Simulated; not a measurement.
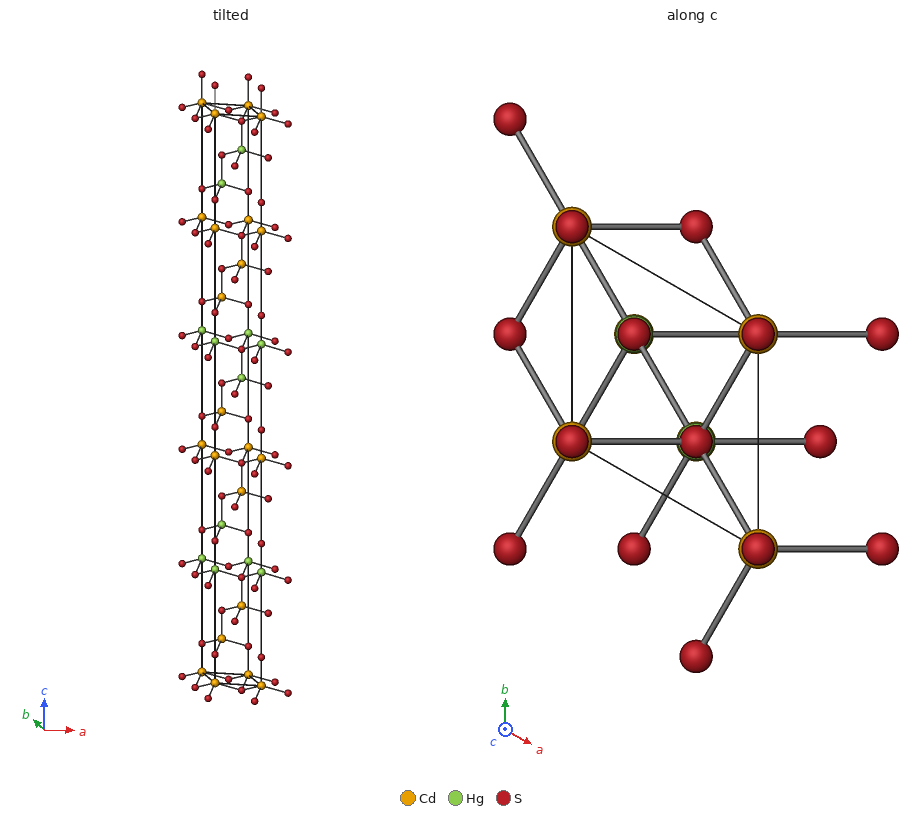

The crystal in a ball-and-stick representation, seen slightly off an axis and along the c axis. Thin lines show the conventional unit cell, with boundary atoms drawn in all their periodic places. Some atoms of the next cells are drawn as well.

Cd3Hg2S5, space group R3m (No. 160), a = 4.21 Å, b = 4.21 Å, c = 51.51 Å, α = 90.00°, β = 90.00°, γ = 120.00°.

Theory: DFT PBE, scalar-relativistic, plane waves, PAW. Numerical settings: plane waves up to 420 eV, k-points about 0.14 Å⁻¹ apart, Gaussian smearing of 0.01 eV, no spin polarisation.

**Does it come out as a metal, or with a gap?**

A semiconductor at this level, with a gap of 0.19 eV on the k-mesh (the true edges may lie between mesh points, so the gap can be somewhat smaller).

Source of the structure: a structure type filled with these elements by a generator (whether the compound takes this form wasn't checked). Earlier steps of the study, as a rule a relaxation of our own, may have changed the cell and positions, so they can lie some per cent off the listed ones. It went into a calculation with the program.

Run time: the run behind this (10 atoms in its input, 3 SCF iterations) took 2.6 min (wall time) on 4 threads of Intel Xeon at 2.5 GHz (Skylake/Cascade Lake), with a peak memory of 2.5 GiB. The host was shared, so the time is rough. The program was a development build.
